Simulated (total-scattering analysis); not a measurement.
# Who sits next to whom in liquid BaO?

The sample is liquid BaO at 2780 K, 512 atoms in a periodic box. The method: classical molecular dynamics, Morse and Coulomb pair potential with partial charges (Pedone, Malavasi, Menziani, Cormack and Segre, J. Phys. Chem. B 110, 11780 (2006)). The density is 3.98 g/cm³. All curves are averages over 5.2 ps.

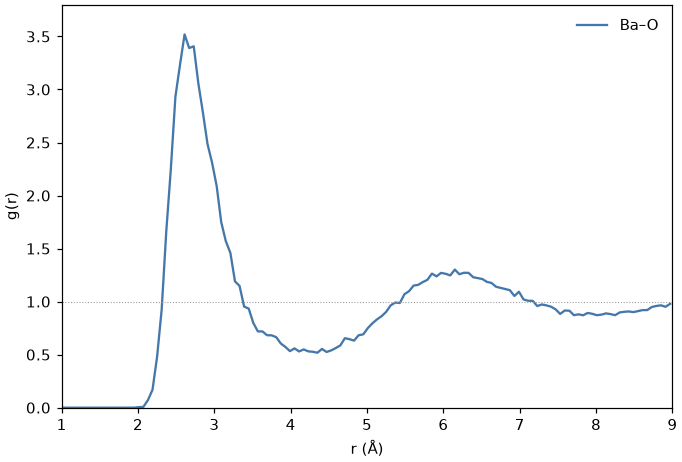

Ba–Ba and O–O are left out.

**How far apart are the nearest Ba–O neighbours?** 2.61 Å, where the Ba–O curve has its first maximum.

**Up to what distance does the first shell of O around Ba reach?** To the first minimum, 4.30 Å.

**Each Ba has 5.56 O neighbours in that shell. The sample holds 50.0 % Ba and 50.0 % O atoms. How many Ba surround each O?** 5.56 × 50.0/50.0 = 5.56, since both counts are of the same pairs.

Values given without a source come from calculations.

Cost of the run (LAMMPS, dynamics of 58060 steps in all, BaO, 512 atoms): 2 min of wall time on 1 thread of Intel Xeon 6975P-C (Granite Rapids), shared host.
